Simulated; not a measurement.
Single-point calculation, with input and output: N (charge −0.5)

The run: single-point calculation of N (P4₂/mnm, 4 atoms in the cell, total charge −0.5). Method and program: DFT PBEsol, scalar-relativistic, plane waves, PAW, no spin polarisation.

The structure derives from a Materials Project entry. Figures and captions count atoms from 1; the log counts them from 0 in places.

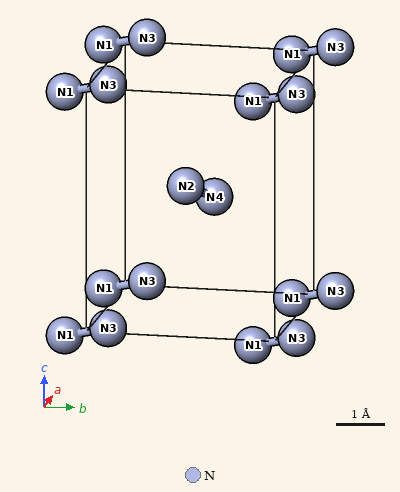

**Figure 1.** The input geometry (ball-and-stick view of the cell of the calculation, seen at an oblique angle; atoms are numbered from 1 in the order of the input).

Input
```yaml
crystal:
  lattice:
    - [4.08406197, 0.0, 0.0]
    - [0.0, 4.08406197, 0.0]
    - [0.0, 0.0, 5.34591325]
  atoms:
    - { symbol: "N", position: [0.9042752, 0.9042752, 0.0] }
    - { symbol: "N", position: [0.5957248, 0.4042752, 0.5] }
    - { symbol: "N", position: [0.0957248, 0.0957248, 0.0] }
    - { symbol: "N", position: [0.4042752, 0.5957248, 0.5] }
total_charge: -0.5
basis:
  ecutwfc: 420
  fft_grid_basis: typed
kpoints:
  mp_grid: { grid: [8, 8, 6] }
hamiltonian:
  xc: pbesol
  pseudopotentials: { kind: paw }
scf:
  occupations: { method: gaussian, width: 0.05 }
output:
  forces: true
  stress: true
  eigenvalues: true
  bader: true
  write_density: true
  volumetric_format: npy
```

Machine: 1 thread of Arm Neoverse N1, 98 GiB of memory available, shared host.

Run as:
```bash
dft run input.yaml --threads 1 --pin off --max-ram 2560MiB --backend cpu --events-out ev --progress --plain --runs-dir out
```

The program's output
```
Engine: dft, aarch64-unknown-linux-gnu
Pseudopotentials: kind: paw
Pseudopotential: N, paw, valence charge 5, recommended cutoff 420 eV (normal), N.paw
Functional definition: PBEsol
  exchange = pbesol_x
  correlation = pbesol_c
Crystal: 4 atoms, lattice volume = 89.167 Å³
Basis set: ecut = 420 eV, 1753 PW (Γ), exchange–correlation on 60×60×72 points (8 copies of the dense FFT grid, shifted against one another)
Bands: 15, of which v1, the nominal top of the filled ones, is band 10 counted from 1 (9 counted from 0)
Symmetry: 16 space group operations
Space group: P42/mnm (ITA 136), of the structure as read, at distance tolerance 4.5e-5 Å
k-points: 60 of 384
Non-local potential: N, projectors of the file, l = 0: 2, l = 1: 2, l = 2: 1
PAW form: soft (Blöchl's): semilocal exchange-correlation on the pseudo side does not see the compensation charge
PAW frozen core: N, regenerated for the run's functional, and the local potential with it (the file was generated under x = pbe(κ = 0.804, μ = 0.2195149727645171), c = pbe(β = 0.06672455060314922))
PAW one-centre angular grid: N, 110 points (default); XC on 64 Gauss nodes
Initial density: superposition of atomic densities (neutral atoms scaled as one to the charged cell's electrons: chi_scale 0, normalization atom), corrected by the library's trained network
Initial wavefunctions: pseudopotential atomic-orbital guess
Functional: x = pbesol(κ = 0.804, μ = 0.12345679012345678), c = pbesol(β = 0.046)
SCF iter   1: F=—  HF=-1513.274020 eV  |F-HF|=—  |Δ(HF+E_count)|=         —  Δρ=3.05e-2  dr2=8.81e-1  ethr=1.77e-3  ⟨swp⟩=5.0  Hψ=4686  notcnv=0
preconditioner: auto → LDOS  [insulator: Δε(μ)=0.064 eV  Ē_g=9.997 eV  σ=0.050 eV  W_gap=0.58  n_scr=14 (ndim 8)  ℏωp=16.0 eV  f_vac=0.275  D(μ)=1.99/eV (n_scr^D=14)  ε∞_Penn≈3.6  β→1.0]
SCF iter   2: F=—  HF=-1512.931450 eV  |F-HF|=—  |Δ(HF+E_count)|=   3.43e-1  Δρ=1.36e-2  dr2=7.13e-2  ethr=1.77e-3  ⟨swp⟩=3.0  Hψ=2365  notcnv=0  defer=29
SCF iter   3: F=—  HF=-1512.952866 eV  |F-HF|=—  |Δ(HF+E_count)|=   2.14e-2  Δρ=2.73e-3  dr2=8.18e-3  ethr=3.48e-4  ⟨swp⟩=2.0  Hψ=1742  notcnv=0  defer=29
SCF iter   4: F=—  HF=-1512.955561 eV  |F-HF|=—  |Δ(HF+E_count)|=   2.70e-3  Δρ=5.43e-4  dr2=3.52e-4  ethr=3.99e-5  ⟨swp⟩=2.0  Hψ=1622  notcnv=0  defer=29
SCF iter   5: F=—  HF=-1512.955721 eV  |F-HF|=—  |Δ(HF+E_count)|=   1.59e-4  Δρ=6.81e-5  dr2=4.89e-6  ethr=1.72e-6  ⟨swp⟩=2.0  Hψ=1506  notcnv=0  defer=29
SCF iter   6: F=—  HF=-1512.955721 eV  |F-HF|=—  |Δ(HF+E_count)|=   6.84e-7  Δρ=1.22e-5  dr2=9.07e-8  ethr=4.88e-10  ⟨swp⟩=6.8  Hψ=4913  notcnv=0
SCF iter   7: F=-1512.955722 eV  HF=-1512.955722 eV  |F-HF|=5.21e-9  |Δ(HF+E_count)|=   1.73e-7  Δρ=1.46e-6  dr2=1.87e-9  ethr=4.42e-10  ⟨swp⟩=3.5  Hψ=3566  notcnv=0
SCF 1 converged in 7 iterations: F = -1512.955722 eV  dr2 = 1.87e-9
  greatest PAW one-centre occupation: 0.851 electrons in one spin orbital (limit 2), on the N atom at site 3 (counted from 0), in its partial waves of l = 0
```

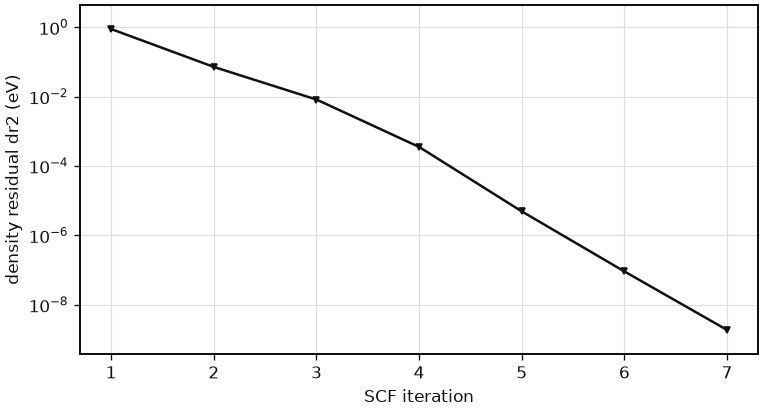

**Figure 2.** Convergence of the self-consistent field: density residual dr2 against the SCF iteration. The residual falls at every step.

```
SCF converged after 7 iterations
Free energy (F): -1512.955722 eV
Harris-Foulkes:  -1512.955722 eV  (|F-HF|=5.21e-9)
Internal energy: -1512.952811 eV  (E = F + TS)
E sigma→0 (E₀):  -1512.954266 eV
Entropy (-TS):   -0.002910 eV (-0.728 meV/atom)
Fermi energy:    2.168705 eV
--- Per-component energies (eV) ---
  E_band       = -203.319718
  E_kinetic    = 507.739321
  E_local      = -1486.056915  (includes V_loc(G=0)·N_el)
  E_nonlocal   = 193.075694
  E_hartree    = 476.805450
  E_xc         = -230.717670
  E_vxc        = -293.520387  (∫ρ·V_xc dr)
  E_paw        = -490.961596  (= ΣΔE_a)
  E_vpaw       = -78.169092  (= ΣTr[D̂ρ^β])
  E_aug_tail   = 0.000341  (compensation charges beyond the density's cutoff)
  E_ewald      = -482.949831
  E_core_change = 0.112395  (= ΣΔE_core)
  E_smearing   = -0.002910  (= −TS)
  E_closure    = 0.000000  (closes the sum)
  E_deformation_potential = -2.458174  (in the stress; not in F)
  Σ components = -1512.955722   (vs F -1512.955722, Δ=0.00e0)
--- Forces (eV/Å), atoms counted from 1 ---
  atom   1  N     -1.10985435    -1.10985435     0.00000000
  atom   2  N      1.10985435    -1.10985435     0.00000000
  atom   3  N      1.10985435     1.10985435     0.00000000
  atom   4  N     -1.10985435     1.10985435     0.00000000
  max |Σ_I F_I| component: 2.22e-16 eV/Å
--- Stress (GPa, compression-positive) ---
        2.185169       0.000000       0.000000
        0.000000       2.185169       0.000000
        0.000000       0.000000      -1.192358
  P = ⅓ Tr σ = 1.0593 GPa (10.593 kbar)
--- Band table (eV; the first three rows and the last of 60) ---
  k-point 0: bands = ["-23.2500", "-23.1796", "-8.5296", "-8.5296", "-7.2607", "-6.5452", "-6.5452", "-6.5419", "-6.2717", "-5.4030", "1.5748", "2.5608", "2.8833", "2.8833", "5.5003"]
  k-point 1: bands = ["-23.2452", "-23.1842", "-8.5269", "-8.5269", "-7.2458", "-6.7097", "-6.5490", "-6.5490", "-6.0933", "-5.4268", "1.6334", "2.4860", "2.8803", "2.8803", "5.6002"]
  k-point 2: bands = ["-23.2322", "-23.1970", "-8.5215", "-8.5215", "-7.1943", "-6.9254", "-6.5570", "-6.5570", "-5.8483", "-5.5044", "1.7979", "2.2887", "2.8739", "2.8739", "5.8888"]
  k-point 59: bands = ["-23.1874", "-23.1874", "-8.9362", "-8.9362", "-6.9872", "-6.9872", "-6.8521", "-6.8521", "-5.1871", "-5.1871", "2.4220", "2.4220", "3.5615", "3.5615", "7.2107"]
--- Bader charges: 4 sites ---
  site symbol  charge [e]  shift [e]
     0      N     -0.1250     0.0000
     1      N     -0.1250     0.0000
     2      N     -0.1250     0.0000
     3      N     -0.1250     0.0000
  estimated error of the sums over rays = 1.6e-5 e
```

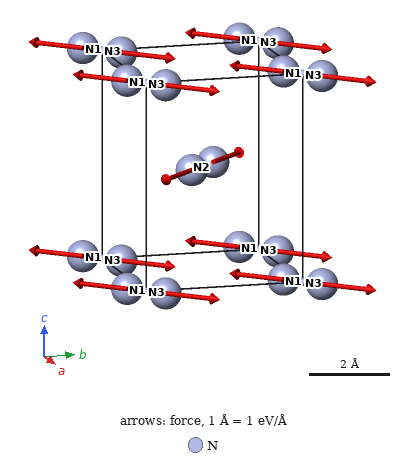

**Figure 3.** Forces on the atoms as red arrows (ball-and-stick view of the cell of the calculation, seen slightly off an axis; atoms are numbered from 1 in the order of the input). The largest act on all 4 N atoms (1.57 eV/Å). The geometry is not a stationary point of this energy.

Key numbers

| quantity | value |
| --- | --- |
| outcome | converged |
| space group (tolerance 0.01 Å) | P4₂/mnm (136) |
| electrons treated | 20.500 |
| free energy | −1512.9557 eV |
| Fermi energy | 2.169 eV |
| gap on the k-point mesh | none (metallic) |
| pressure | 1.06 GPa |
| largest force (length of the vector) | 1.570 eV/Å |
| wall time | 63 s |
| peak memory | 0.34 GiB |
